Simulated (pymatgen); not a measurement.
# Al₂O₃: X-ray and neutron lines compared

Al₂O₃ (space group C2/c, No. 15), with a = 8.867 Å, b = 5.740 Å, c = 5.146 Å and β = 115.2° (computed by DFT). Both patterns were computed from this one structure by kinematic theory, for Cu Kα radiation (1.5418 Å) and neutrons of 1.5402 Å (nuclear scattering alone). The axis d doesn’t depend on the wavelength, so lines of the same planes stand at the same place.

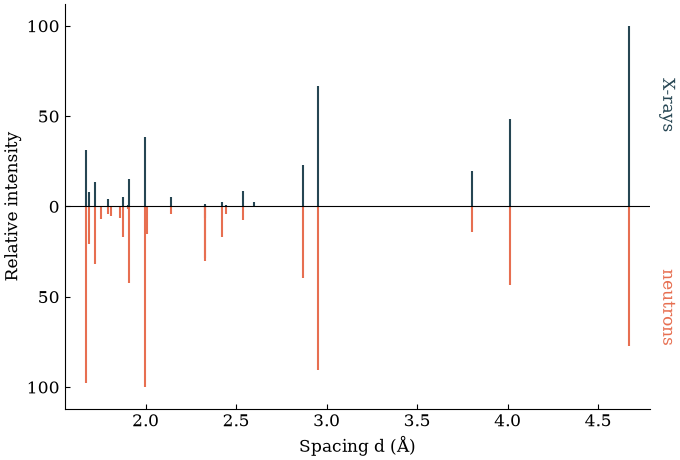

In the range that both cover, (110) (d = 4.669 Å) is the strongest line with X-rays and (402̄) (d = 1.997 Å) with neutrons. (131) goes from 31 % with X-rays to 98 % with neutrons. X-rays scatter from electrons, so Al with 13 of them outweighs O with 8, and the atoms' scattering falls off towards small d. Neutrons scatter from nuclei, without such a fall-off, and with scattering lengths that have nothing to do with the number of electrons: 3.4 fm for Al and 5.8 fm for O. Both patterns are scaled to their strongest line in the range shown; lines under about 1 % are missing. Al₂O₃ normally takes another structure (R3̄c).

Measured cost of the runs behind these results (pymatgen, Al2O3), all on 1 thread of Arm Neoverse N1, shared host:

| run | wall time |
| --- | --- |
| X-ray powder pattern | 2.6 s |
| neutron powder pattern | 2.6 s |
